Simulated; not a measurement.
# ThTi2O6 (C2/m) (72 atoms): geometry optimisation, part 2 of 2

Wanted: the relaxed structure of ThTi2O6 (C2/m) (72 atoms) and its electronic structure.

Kohn-Sham DFT, PBE, norm-conserving pseudopotentials, plane waves.

The cell: 8 Th, 16 Ti and 48 O. Sampling is at Γ alone, for a cell whose shortest periodic width is 8 Å. No spin–orbit coupling is included.

So far. Step 3 (Relaxation): The relaxation changed the energy by -59.3 meV/atom, and atoms moved by 0.10 Å r.m.s., 0.25 Å at most.

**4. Local order after relaxation**

Bonds before and after, by the cutoffs listed below:

| pair | bonds before | bonds after | mean before (Å) | mean after (Å) | spread before (Å) | spread after (Å) |
| --- | --- | --- | --- | --- | --- | --- |
| O-Ti | 96 | 96 | 1.966 | 1.976 | 0.132 | 0.094 |
| O-Th | 64 | 64 | 2.507 | 2.451 | 0.263 | 0.213 |

Density 6.08 g/cm³, 12.86 Å³ an atom.

g(r), total and by pair (bins of 0.2 Å):

| r (Å) | total | O-O | O-Ti | O-Th | Ti-Ti | Ti-Th | Th-Th |
| --- | --- | --- | --- | --- | --- | --- | --- |
| 1.80 | 1.29 | 0.00 | 4.37 | 0.00 | 0.00 | 0.00 | 0.00 |
| 2.00 | 1.70 | 0.00 | 5.72 | 0.00 | 0.00 | 0.00 | 0.00 |
| 2.20 | 0.51 | 0.00 | 1.70 | 0.00 | 0.00 | 0.00 | 0.00 |
| 2.40 | 1.45 | 0.42 | 0.00 | 8.50 | 0.00 | 0.00 | 0.00 |
| 2.60 | 1.48 | 3.33 | 0.00 | 0.00 | 0.00 | 0.00 | 0.00 |
| 2.80 | 0.58 | 0.67 | 0.00 | 1.93 | 0.00 | 0.00 | 0.00 |
| 3.00 | 1.14 | 2.28 | 0.00 | 0.00 | 2.52 | 0.00 | 0.00 |
| 3.20 | 0.89 | 1.50 | 0.00 | 0.00 | 4.57 | 0.00 | 0.00 |
| 3.40 | 0.59 | 1.32 | 0.00 | 0.00 | 0.00 | 0.00 | 0.00 |
| 3.60 | 0.69 | 0.00 | 1.14 | 0.00 | 0.00 | 7.20 | 0.00 |
| 3.80 | 1.32 | 1.39 | 0.00 | 1.08 | 3.15 | 6.29 | 6.30 |
| 4.00 | 1.22 | 0.83 | 2.90 | 0.00 | 0.00 | 0.00 | 0.00 |
| 4.20 | 0.77 | 0.00 | 1.70 | 1.76 | 0.00 | 0.00 | 0.00 |
| 4.40 | 1.29 | 0.78 | 2.43 | 1.53 | 0.00 | 0.00 | 0.00 |
| 4.60 | 0.91 | 1.32 | 0.36 | 1.50 | 0.00 | 0.00 | 0.00 |
| 4.80 | 1.42 | 0.50 | 1.99 | 3.42 | 1.94 | 0.00 | 0.00 |
| 5.00 | 0.62 | 0.98 | 0.62 | 0.00 | 0.00 | 0.00 | 0.00 |
| 5.20 | 1.23 | 2.03 | 0.29 | 0.00 | 3.31 | 0.00 | 6.60 |
| 5.40 | 1.62 | 1.90 | 0.26 | 2.11 | 1.62 | 6.27 | 0.00 |
| 5.60 | 0.18 | 0.24 | 0.00 | 0.51 | 0.00 | 0.00 | 0.00 |
| 5.80 | 0.74 | 0.46 | 1.37 | 0.89 | 0.00 | 0.00 | 0.00 |
| 6.00 | 1.11 | 1.44 | 0.86 | 1.25 | 0.62 | 0.00 | 0.00 |
| 6.20 | 0.98 | 0.86 | 1.01 | 0.80 | 1.17 | 2.38 | 0.00 |
| 6.40 | 0.86 | 0.95 | 1.12 | 0.00 | 0.00 | 2.19 | 0.00 |
| 6.60 | 1.04 | 1.28 | 1.05 | 0.00 | 2.10 | 0.00 | 4.20 |
| 6.80 | 1.04 | 0.77 | 1.00 | 2.01 | 0.00 | 2.04 | 0.00 |
| 7.00 | 1.19 | 0.95 | 1.73 | 1.23 | 0.94 | 0.00 | 1.86 |
| 7.20 | 0.98 | 0.17 | 1.77 | 1.79 | 1.34 | 0.90 | 0.00 |

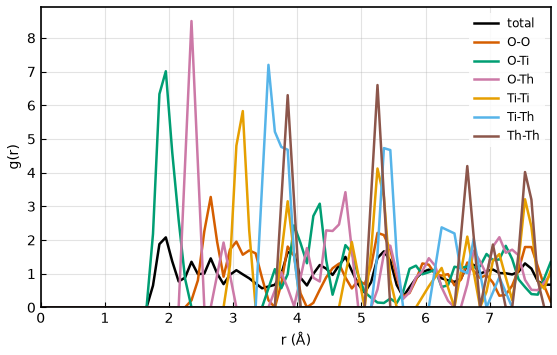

Pair distribution functions, lightly smoothed.

Bonds by pair of elements; cutoffs follow the first minimum of g(r), held within bounds set by covalent radii, and pairs that aren't listed don't count as bonded:

| pair A-B | cutoff (Å) | bonds | mean length (Å) | spread (Å) | shortest (Å) | B about A | A about B |
| --- | --- | --- | --- | --- | --- | --- | --- |
| O-Ti | 2.64 | 96 | 1.98 | 0.094 | 1.85 | 2 | 6 |
| O-Th | 3.18 | 64 | 2.45 | 0.213 | 2.31 | 1.33 | 8 |

How many atoms have how many bonded neighbours:

| element | mean | 3 | 4 | 6 | 8 |
| --- | --- | --- | --- | --- | --- |
| O | 3.33 | 32 | 16 | 0 | 0 |
| Th | 8 | 0 | 0 | 0 | 8 |
| Ti | 6 | 0 | 0 | 16 | 0 |

Bond angles (no mean is given where the spread exceeds 20°):

| angle | count | mean (°) | spread (°) |
| --- | --- | --- | --- |
| O-Ti-O | 240 | - | - |
| O-Th-O | 224 | - | - |
| Th-O-Ti | 112 | 111 | 14.8 |
| Ti-O-Ti | 64 | - | - |
| Th-O-Th | 16 | 110 | 0 |

Bond length by coordination (bonds to H left out):

| element | coordination | atoms | mean bond length (Å) |
| --- | --- | --- | --- |
| O | 3 | 32 | 2.13 |
| O | 4 | 16 | 2.22 |

For some of the pairs, g(r) has its first main peak near 2.64 Å (O-O), 1.97 Å (O-Ti), 2.33 Å (O-Th), 3.12 Å (Ti-Ti), 3.58 Å (Ti-Th) and 3.83 Å (Th-Th). By these cutoffs 67 % of O atoms have 3, all Th atoms have 8 and all Ti atoms have 6 bonded neighbours.

**5. Single point at the relaxed geometry**

The electronic structure is read at the final geometry, in a run of its own.

Input file input.yaml:

```yaml
crystal:
  lattice:
    - [9.822, 0.0, 0.0]
    - [0.0, 7.648, 0.0]
    - [-6.78784, 0.0, 12.32665]
  atoms:
    - { symbol: Th, position: [0.99948, 7.0e-05, 0.99971] }
    - { symbol: Th, position: [0.5003, 0.24998, 0.99998] }
    - { symbol: Ti, position: [0.82291, 0.99982, 0.19512] }
    - { symbol: Ti, position: [0.17656, 0.00018, 0.30443] }
    [... 62 atom lines left out ...]
    - { symbol: O, position: [0.47772, 0.75022, 0.65581] }
    - { symbol: O, position: [0.52172, 0.74983, 0.84369] }
    - { symbol: O, position: [0.65614, 0.50023, 0.55309] }
    - { symbol: O, position: [0.34337, 0.49971, 0.94635] }
    - { symbol: O, position: [0.1563, 0.74988, 0.55303] }
    - { symbol: O, position: [0.84316, 0.7501, 0.94638] }
kpoints:
  mp_grid: { grid: [1, 1, 1] }
hamiltonian:
  xc: pbe
  pseudopotentials: { kind: nc, accuracy: standard }
scf:
  occupations: { method: fixed }
output:
  forces: true
  stress: true
  populations: true
  dos:
    method: { smearing: { sigma: 0.08 } }
    de: 0.1
    projected: { site_lists: { O: [O], Th: [Th], Ti: [Ti] } }
  eigenvalues: true
  write_density: true
  write_potential: true
  volumetric_format: npy
```

Command:

```console
$ dft run input.yaml --threads 8 --pin off --max-ram 15872MiB --backend cpu --events-out ev --progress --plain --runs-dir out
```

Numbers of over 12 decimals in the logs are rounded to 6 here.

What it wrote:

```text
Th: projections on atomic orbitals take those of the free atom [Xe 4f14] 5d10 5f0 6s2 6p6 6d2 7s2, of charge +0.00 (hamiltonian.pseudopotentials.projection_atoms)
[...]
Crystal: 72 atoms, lattice volume = 925.961 Å³
Basis set: ecut = 1142.878222 eV, 81139 PW (Γ), exchange–correlation on 240×180×320 points (8 copies of the dense FFT grid, shifted against one another)
Bands: 400, of which v1, the nominal top of the filled ones, is band 328 counted from 1 (327 counted from 0)
Symmetry: 1 space group operations
[...]
k-points: 1
[...]
SCF iter   1: F=—  HF=-85378.672372 eV  |F-HF|=—  |Δ(HF+E_count)|=         —  Δρ=9.85e-2  dr2=1.87e2  ethr=3.10e-3  ⟨swp⟩=5.0  Hψ=1485  notcnv=0  defer=52
[...]
SCF iter  14: F=-85342.068145 eV  HF=-85342.068145 eV  |F-HF|=1.82e-8  |Δ(HF+E_count)|=   5.63e-8  Δρ=1.81e-6  dr2=3.38e-8  ethr=1.52e-11  ⟨swp⟩=15.0  Hψ=3876  notcnv=0
SCF 1 converged in 14 iterations: F = -85342.068145 eV  dr2 = 3.38e-8
SCF converged after 14 iterations
Free energy (F): -85342.068145 eV
[...]
Internal energy: -85342.068145 eV  (E = F + TS)
E sigma→0 (E₀):  -85342.068145 eV
Fermi energy:    9.297806 eV
[...]
--- Forces (eV/Å), atoms counted from 1 ---
  atom   1  Th     0.00379357     0.00220269     0.00010661
  atom   2  Th    -0.00008597    -0.00058031    -0.00102502
  atom   3  Ti     0.00489017     0.00388289    -0.01606944
  atom   4  Ti    -0.00339406    -0.00029288     0.00932950
  atom   5  Ti     0.00564549    -0.00021401    -0.00991524
  atom   6  Ti    -0.00454877    -0.00147584     0.00432685
  atom   7  O      0.00473013    -0.00202065    -0.00207049
  atom   8  O     -0.00627885    -0.00058623     0.00328000
  atom   9  O      0.00644829    -0.00032169    -0.00706151
  atom  10  O     -0.00332990     0.00118236     0.00087147
  atom  11  O     -0.00409144     0.00029266     0.00566495
  atom  12  O     -0.00183472     0.00036918    -0.00223158
  atom  13  O     -0.00011270     0.00168135     0.00771983
  atom  14  O      0.00563318     0.00186203    -0.00575821
[...]
atom  71  O     -0.00171626    -0.00021492     0.00077227
  atom  72  O      0.00023753     0.00251184    -0.00130212
  max |Σ_I F_I| component: 5.71e-5 eV/Å
--- Stress (GPa, compression-positive) ---
        4.281157      -0.001102      -0.569033
       -0.001102       0.653646       0.000129
       -0.569033       0.000129       2.356497
  P = ⅓ Tr σ = 2.4304 GPa (24.304 kbar)
--- Band table (eV) ---
[...]
--- Löwdin populations: 72 sites ---
  site symbol       q [e]
     0     Th     20.7972
     1     Th     20.7973
     2     Ti     10.6377
[...]
71      O      6.5629
  spilling = 0.002452 (of n_electrons = 656.000000)
```

Elapsed: 36 s, on 8 threads of Intel Xeon at 2.60GHz (Ice Lake), shared host; peak memory 4.5 GiB; 4.2 min of CPU time.

The run gave:

```yaml
free_energy: -85342.0681 eV
free_energy_per_atom: -1185.3065 eV/atom
scf_cycles: 14
pressure: 2.43 GPa
r_m_s_force_component: 0.00497 eV/Å
longest_force: 0.02069 eV/Å
fermi_energy: 9.298 eV
spacing_of_highest_filled_and_lowest_empty_level: 3.133 eV
spilling_of_the_projection: 0.002452
```

Löwdin charges by element and coordination (they lack the spilled electrons, 0.022 e an atom on average):

| element | coordination | atoms | mean charge (e) | spread | least | most |
| --- | --- | --- | --- | --- | --- | --- |
| O | all | 48 | -0.621 | 0.0527 | -0.691 | -0.563 |
| O | 3 | 32 | -0.586 | 0.0229 | -0.609 | -0.563 |
| O | 4 | 16 | -0.691 | 2.0e-4 | -0.691 | -0.690 |
| Th | all | 8 | 1.20 | 0 | 1.20 | 1.20 |
| Ti | all | 16 | 1.36 | 1.0e-4 | 1.36 | 1.36 |

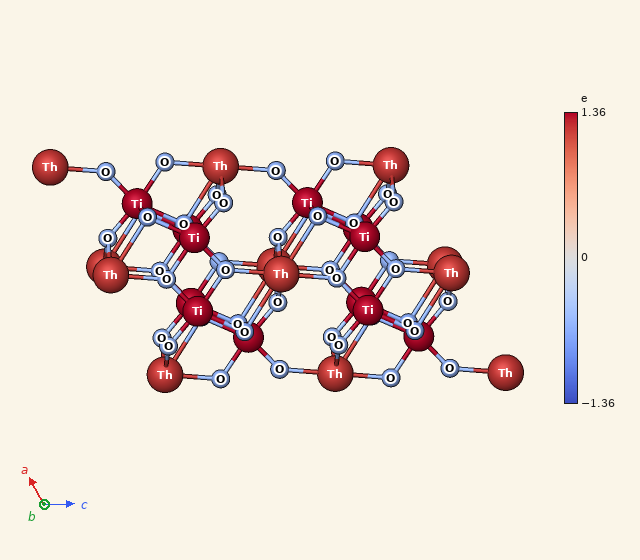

Atoms coloured by Löwdin charge. Drawn is a slice 4 Å thick, seen along the normal of the ac plane.

States in the cell by windows of 1 eV, zero at the Fermi level; the larger projections on atomic orbitals stand beside the total:

| from (eV) | to (eV) | total | O p | Ti d |
| --- | --- | --- | --- | --- |
| -10 | -5 | 0.0 | 0.0 | 0.0 |
| -5 | -4 | 12.0 | 8.6 | 1.9 |
| -4 | -3 | 73.8 | 53.1 | 12.7 |
| -3 | -2 | 50.2 | 36.6 | 8.4 |
| -2 | -1 | 72.6 | 59.9 | 6.3 |
| -1 | 0 | 76.6 | 68.1 | 2.7 |
| 0 | 1 | 2.7 | 2.4 | 0.0 |
| 1 | 3 | 0.0 | 0.0 | 0.0 |
| 3 | 4 | 40.5 | 3.9 | 34.2 |
| 4 | 5 | 55.5 | 9.4 | 41.5 |

The curve was stored every 0.10 eV, coarse against its broadening of 0.08 eV, so these counts are rough.

With fixed occupations the program's Fermi level is the highest filled level; weight inside the gap is the broadening of levels at its edges.

Between -26 and -10 eV lie 144 more states.

The stored curve holds about 432 of the 656 electrons; the rest, give or take the few that broadening carries across the Fermi level, lie in deeper levels below its range.

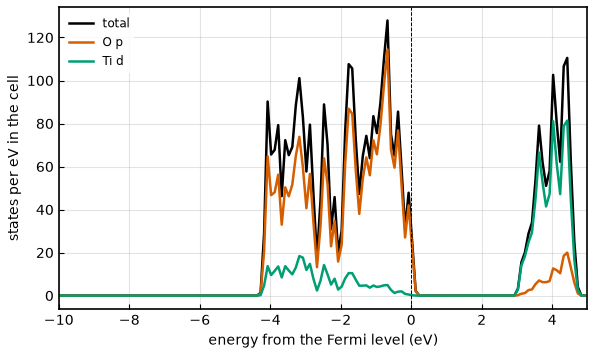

Total and projected density of states, with the broadening of the input.

The levels nearest the highest filled one (over half full), pooled over k-points and spins:

| level less the highest filled one (eV) | occupation |
| --- | --- |
| -0.262 | 2 |
| -0.154 | 2 |
| -0.0986 | 2 |
| -0.0548 | 2 |
| -0.0545 | 2 |
| 0 | 2 |
| 3.13 | 0 |
| 3.23 | 0 |
| 3.34 | 0 |
| 3.38 | 0 |
| 3.44 | 0 |
| 3.51 | 0 |

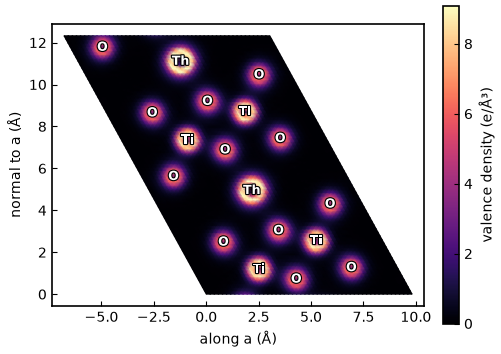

Valence density in the ac plane at fractional y = 0.000, with atoms of Th and Ti and O within 0.2 Å of it. It is the smooth field of the valence electrons, not physical close to the nuclei. The map starts off the cell's origin, so that atoms lie inside it.

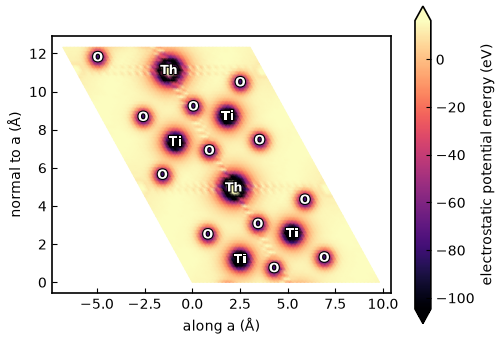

Electrostatic potential energy in the ac plane at fractional y = 0.000, with atoms of Th and Ti and O within 0.2 Å of it. With pseudopotentials it is smooth inside the atoms' cores, unlike the true potential. The map starts off the cell's origin, so that atoms lie inside it.

Mean Löwdin charges: O -0.62, Th +1.20, Ti +1.36 e. The largest share in the top eV of filled states is O p (89 % of the projected weight), and in the lowest eV of empty states Ti d (83 % of the projected weight).

Local excerpt of 10 atoms (numbers count through the whole input) about Ti21, picked at random; x, y, z are measured from there.

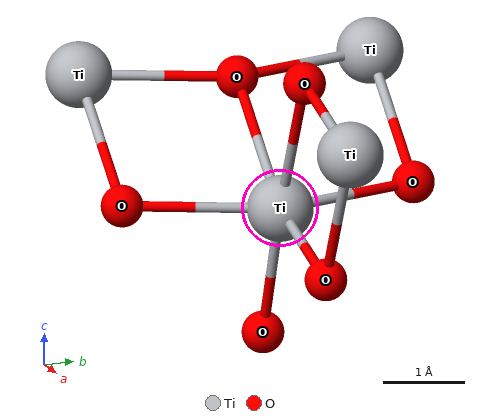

The atoms of the table, within 3.2 Å (arrows a, b, c point along x, y, z); some may hide others; the central atom is ringed.

| atom | x | y | z | distance (Å) | bonds | Löwdin charge (e) |
| --- | --- | --- | --- | --- | --- | --- |
| Ti21 | 0.00 | 0.00 | 0.00 | 0.00 | 6 | 1.36 |
| O29 | 1.79 | 0.00 | -0.48 | 1.85 | 3 | -0.61 |
| O33 | -0.67 | 0.00 | -1.75 | 1.87 | 3 | -0.56 |
| O61 | -0.49 | -1.91 | 0.07 | 1.98 | 4 | -0.69 |
| O25 | -0.49 | 1.91 | 0.06 | 1.98 | 4 | -0.69 |
| O30 | 0.94 | 0.00 | 1.83 | 2.06 | 3 | -0.61 |
| O28 | -1.69 | 0.00 | 1.28 | 2.12 | 4 | -0.69 |
| Ti22 | 2.73 | 0.00 | 1.35 | 3.05 | 6 | 1.36 |
| Ti24 | -2.18 | 1.91 | 1.35 | 3.20 | 6 | 1.36 |
| Ti60 | -2.18 | -1.91 | 1.35 | 3.20 | 6 | 1.36 |

The column of bonds counts only the pairs O-Ti within 2.64 Å, O-Th within 3.18 Å; other neighbours, such as metal atoms beside each other in a compound, aren't counted, and periodic images can show an atom twice.

**6. Results**

| Quantity | Value |
| --- | --- |
| energy change in the relaxation | -59.34 meV/atom |
| r.m.s. displacement | 0.101 Å |
| largest displacement | 0.248 Å |
| free energy per atom | -1185.3065 eV/atom |
| density | 6.08 g/cm³ |
| pressure | 2.43 GPa |
| r.m.s. force component | 0.00497 eV/Å |
| gap (highest filled to lowest empty level) | 3.133 eV |
| wall time of the 3 DFT runs | 2.1 min |

**Reading.** Relaxation lowers the energy by 59.3 meV/atom and moves atoms by 0.10 Å r.m.s.; the r.m.s. force component goes from 0.94 to 0.0050 eV/Å. By the final cutoffs no bond was broken or made. From the first step to the last the energy fell by 4.272 eV, and the largest move was 0.25 Å (O9). The O-Th bonds change most in mean length: from 2.507 Å (spread 0.263) to 2.451 Å (spread 0.213). Counting bonds as in the table, 67 % of O atoms have 3, all Th atoms have 8 and all Ti atoms have 6 bonded neighbours. The highest filled and lowest empty levels differ by 3.13 eV at Γ alone; the mesh holds the band edges only if they fold onto it, so the gap at this level can be narrower or closed.

What to keep in mind: The stress is far from hydrostatic: its diagonal is 4.3, 0.7, 2.4 GPa, compression counted positive. The pressure of 2.4 GPa means that a free cell would grow at this level.

[Logs are printed without paths, hosts, clocks, repeated set-up lines and the standing remarks that a program may print on its own settings, such as how far it seeks lower states.]

[Hosts, paths, dates, database ids (printed as entryN), source tags and the programs' standing remarks are cut or masked in the printed files.]
